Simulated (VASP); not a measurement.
# Co2Si: convergence with the plane-wave cutoff and PAW data sets, part 4 of 4

Aim: find what the plane-wave cutoff and PAW data sets change for Co2Si, and what they cost. The series runs use LDA. The start is a cell from a database of measured crystal structures.

VASP 6.6.1, plane waves and PAW; the level of theory is named at each step.

Still holding for the runs below: The magnetic state follows from one typed start and may not be the lowest. The k-mesh is coarse for a metal.

So far. Step 12 (PAW data sets: recommended 54: Co Si): With 88 valence electrons the pressure is -18.64 GPa, +0.00 GPa from the first of the series, after 17 cycles in 65 s. Step 13 (PAW data sets: semicore 64: Co sv Si): With 152 valence electrons the pressure is -20.49 GPa, -1.85 GPa from the first of the series, after 17 cycles in 2.7 min.

**14. PAW data sets: GW 64: Co sv GW Si GW**

This step: LDA, spin-polarised from a ferromagnetic start; plane waves and PAW (Co_sv_GW, Si_GW) (VASP 6.6.1).

INCAR reads:

```
SYSTEM = Co2Si
PREC = Accurate
ENCUT = 510
EDIFF = 1E-06
NELM = 100
ISMEAR = -1
SIGMA = 0.05
LREAL = .FALSE.
ALGO = Normal
GGA = CA
NBANDS = 110
ISPIN = 2
MAGMOM = 2 2 2 2 2 2 2 2 0 0 0 0
LASPH = .TRUE.
LMAXMIX = 4
LORBIT = 11
LWAVE = .FALSE.
LCHARG = .FALSE.
KPAR = 8
ISIF = 2
```

POSCAR reads:

```
Co2Si
1.0
    4.9180000000      0.0000000000      0.0000000000
    0.0000000000      3.7380000000      0.0000000000
    0.0000000000      0.0000000000      7.1090000000
Co Si
8 4
Direct
    0.9620000000      0.7500000000      0.2180000000
    0.0380000000      0.2500000000      0.7820000000
    0.5380000000      0.2500000000      0.7180000000
    0.4620000000      0.7500000000      0.2820000000
    0.8260000000      0.7500000000      0.5620000000
    0.1740000000      0.2500000000      0.4380000000
    0.6740000000      0.2500000000      0.0620000000
    0.3260000000      0.7500000000      0.9380000000
    0.2980000000      0.7500000000      0.6110000000
    0.7020000000      0.2500000000      0.3890000000
    0.2020000000      0.2500000000      0.1110000000
    0.7980000000      0.7500000000      0.8890000000
```

KPOINTS reads:

```
Automatic mesh
0
Gamma
5 6 3
0 0 0
```

The projector-augmented-wave data sets are Co_sv_GW and Si_GW (PBE family, release 64).

Run with:

```sh
> mpirun -np 8 vasp_std
```

The program printed:

```text
[... set-up lines as in an earlier step ...]
 entering main loop
       N       E                     dE             d eps       ncg     rms          rms(c)
DAV:   1     0.466767520327E+04    0.46677E+04   -0.51985E+04 14704   0.356E+03
DAV:   2     0.117599791095E+04   -0.34917E+04   -0.32317E+04 13300   0.138E+03
DAV:   3     0.663358981240E+02   -0.11097E+04   -0.10273E+04 17432   0.909E+02
DAV:   4    -0.102518603188E+03   -0.16885E+03   -0.14308E+03 19008   0.515E+02
[...]
DAV:  17    -0.104456443322E+03   -0.61455E-05   -0.54517E-05 19216   0.846E-02    0.462E-03
DAV:  18    -0.104456445058E+03   -0.17359E-05   -0.15731E-05 15848   0.425E-02    0.186E-03
DAV:  19    -0.104456445502E+03   -0.44385E-06   -0.43060E-06 12864   0.285E-02
   1 F= -.10445645E+03 E0= -.10440741E+03  d E =-.980760E-01  mag=     1.7644
```

Run time: 4 min. Hardware: 8 MPI ranks of AMD EPYC 7R43, shared host; peak memory 4.3 GiB; 30 min of CPU time.

OUTCAR, selected parts (step 14):

```text
  Total      -17.1698922    -18.2518583    -16.8072332      0.0000000      0.0000000      0.0000000
  in kB     -210.4950146   -223.7594234   -206.0489815      0.0000000      0.0000000      0.0000000
  external PRESSURE =    -213.4344731 kB  Pullay stress =       0.0000000 kB

 POSITION                                       TOTAL-FORCE (eV/Angst)
 -----------------------------------------------------------------------------------
      4.73112      2.80350      1.54976         0.018646      0.000000     -0.111726
      0.18688      0.93450      5.55924        -0.018646      0.000000      0.111726
      2.64588      0.93450      5.10426        -0.018646      0.000000     -0.111726
      2.27212      2.80350      2.00474         0.018646      0.000000      0.111726
      4.06227      2.80350      3.99526         0.021806      0.000000      0.003528
      0.85573      0.93450      3.11374        -0.021806     -0.000000     -0.003528
      3.31473      0.93450      0.44076        -0.021806      0.000000      0.003528
      1.60327      2.80350      6.66824         0.021806     -0.000000     -0.003528
      1.46556      2.80350      4.34360        -0.147067     -0.000000     -0.213093
      3.45244      0.93450      2.76540         0.147067      0.000000      0.213093
      0.99344      0.93450      0.78910         0.147067     -0.000000     -0.213093
      3.92456      2.80350      6.31990        -0.147067     -0.000000      0.213093
 -----------------------------------------------------------------------------------
    total drift:                               -0.000000      0.000000     -0.000000

  FREE ENERGIE OF THE ION-ELECTRON SYSTEM (eV)
  ---------------------------------------------------
  free  energy   TOTEN  =      -104.4564455020 eV

  energy  without entropy=     -104.3583694770  energy(sigma->0) =     -104.40740749

 magnetization (x)
# of ion       s       p       d       f       tot
--------------------------------------------------
    1        0.000  -0.002   0.299  -0.000   0.297
    2        0.000  -0.002   0.299  -0.000   0.297
    3        0.000  -0.002   0.299  -0.000   0.297
    4        0.000  -0.002   0.299  -0.000   0.297
    5       -0.001  -0.003   0.184   0.000   0.180
    6       -0.001  -0.003   0.184   0.000   0.180
    7       -0.001  -0.003   0.184   0.000   0.180
    8       -0.001  -0.003   0.184   0.000   0.180
    9       -0.002  -0.009  -0.003   0.000  -0.014
   10       -0.002  -0.009  -0.003   0.000  -0.014
   11       -0.002  -0.009  -0.003   0.000  -0.014
   12       -0.002  -0.009  -0.003   0.000  -0.014
--------------------------------------------------
tot         -0.010  -0.057   1.921  -0.000   1.854

[... 2 parts as in an earlier step ...]

[... 1 further part left out ...]
[key lines of the parts left out:]
E-fermi :   9.6784
```

With 152 valence electrons the pressure is -21.34 GPa, -2.71 GPa from the first of the series, after 19 cycles in 4 min.

**15. The PAW data sets series as a table**

This step: convergence of LDA results with the datasets; plane waves and PAW (VASP 6.6.1).

No new run; the numbers come from the runs before.

Differences are taken from the run with minimal 64: Co Si. Results of the series, by row:

```csv
setting,status,pressure (GPa),largest force difference (meV/Å),moment (μB),SCF cycles,wall time (s)
"minimal 64: Co Si, 400 eV",converged,-18.64,0,1.768,17,69
"recommended 54: Co Si, 400 eV",converged,-18.64,0,1.768,17,65
"semicore 64: Co_sv Si, 510 eV",converged,-20.49,11.8,1.793,17,163
"gw 64: Co_sv_GW Si_GW, 510 eV",converged,-21.34,18.22,1.764,19,242.1
```

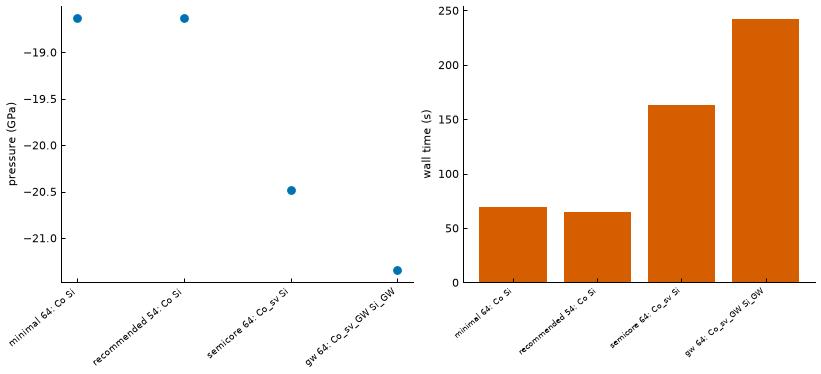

The pressure and the wall time by setting.

**16. Outcome**

```yaml
plane_wave_cutoff_from_which_the_energy_stays_within_10_mev_atom_of_the_reference: ENCUT = 270
plane_wave_cutoff_from_which_the_energy_stays_within_1_mev_atom_of_the_reference: ENCUT = 430
plane_wave_cutoff_from_which_the_pressure_stays_within_0p2_gpa_of_the_reference: ENCUT = 430
spread_of_the_pressure_over_the_plane_wave_cutoff: 289 GPa
spread_of_the_energy_over_the_plane_wave_cutoff: 1664 meV/atom
spread_of_the_pressure_over_the_paw_data_sets: 2.71 GPa
```

What this shows: From ENCUT = 430 on, the energy stays within 1 meV an atom of the reference, at 87 % of its time. The pressure holds within 0.2 GPa from ENCUT = 430 on. These cutoffs are 0.6 to 2 times the default of the data sets, about 270 eV; at the default the run is off by +2.1 meV an atom, -2.09 GPa, 8.1 meV/Å in forces, and at 1.3 times by -4.4 meV an atom, -0.29 GPa, 2.5 meV/Å in forces. Energy differences between like cells converge faster than these totals. The choice of data set moves the pressure between -21.34 GPa (gw 64: Co_sv_GW Si_GW) and -18.64 GPa (minimal 64: Co Si); the cutoffs differ too (400 and 510 eV). Differences are taken from the run with ENCUT = 540, which is itself not the exact limit. Data sets differ in their zero of energy, so energies are not compared. The runs at ENCUT = 160; ENCUT = 200; ENCUT = 240; ENCUT = 270 are over 30 meV an atom or 2 GPa off and describe the material poorly.

[Lines on the potential files, build, host, timing and source positions are cut from VASP's logs without a mark.]

[Logs are printed without paths, hosts, clocks, repeated set-up lines and the standing remarks that a program may print on its own settings, such as how far it seeks lower states.]

[Hosts, paths, dates, database ids (printed as entryN), source tags and the programs' standing remarks are cut or masked in the printed files.]

[A measured line is paired with the nearest computed mode of its activity, which favours agreement.]

[In band tables of VASP the shares of atoms and orbitals are scaled to a sum of 1 inside the atoms' spheres.]
